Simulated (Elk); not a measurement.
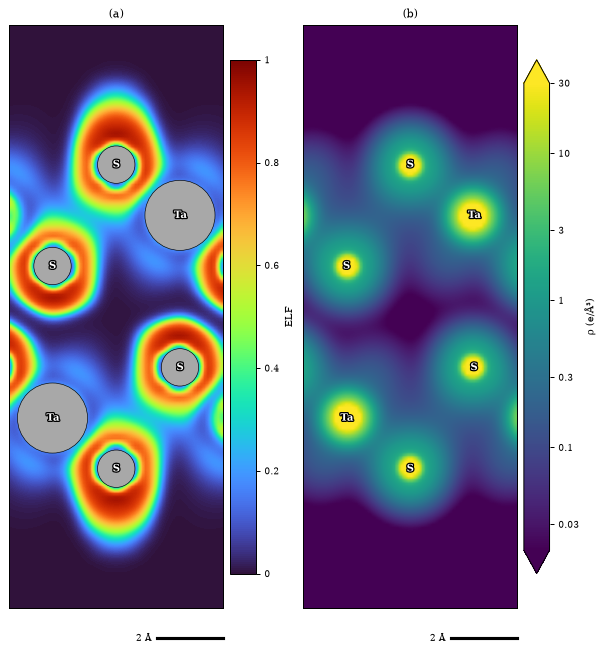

Figure. TaS$_{2}$ (slab). (a) ELF; (b) electron density on the (110) plane of the calculation cell, a cut from vacuum to vacuum. Grey discs cover the atomic cores in the ELF map.

Not relaxed (largest force 0.5 eV/Å).

Theory: Kohn-Sham DFT of a periodic cell, PBE, APW+lo (Elk).

The calculation treats all electrons.

Input

```
tasks
  0
  33
  43
  53

xctype
  20

rgkmax
  8.0

gmaxvr
  14.0

lmaxapw
  9

lmaxo
  8

nrmtscf
  1.5

nempty
  8

epspot
  1e-06

epsengy
  1e-05

maxscl
  120

stype
  3

swidth
  0.001837466

tforce
  .true.

plot3d
  0 0 0
  1 0 0
  0 1 0
  0 0 1
  12 12 87

tshift
  .false.

sppath
  './'

avec
  6.27388718202 0.00000000000 0.00000000000
  -3.13694359082 5.43334568000 0.00000000000
  0.00000000000 0.00000000000 45.62744672772

atoms
  2
  'S.in'
  4
  0.0000000000 0.0000000000 0.3106232531   0.000 0.000 0.000
  0.3333333333 0.6666666667 0.4368744177   0.000 0.000 0.000
  0.6666666667 0.3333333333 0.5631255823   0.000 0.000 0.000
  0.0000000000 0.0000000000 0.6893767469   0.000 0.000 0.000
  'Ta.in'
  2
  0.6666666667 0.3333333333 0.3737488354   0.000 0.000 0.000
  0.3333333333 0.6666666667 0.6262511646   0.000 0.000 0.000

ngridk
  6 6 1
```

Command:

```sh
OMP_NUM_THREADS=8 elk
```

> What does the map show?

- The section cuts through S and Ta sites.
- Ta–S (2.45 Å): ρ at the midpoint is about 0.55 e/Å³; the ELF peaks at about 0.80 in the valence shell of S, 0.9 Å from its nucleus, and is about 0.40 at the midpoint.
- The density dies away to nearly zero in the vacuum.

Run time: the PBE single point behind this (6 atoms in its input) took 66 s of wall time on 8 threads of Arm Neoverse V2. The host was shared, so the time is rough.
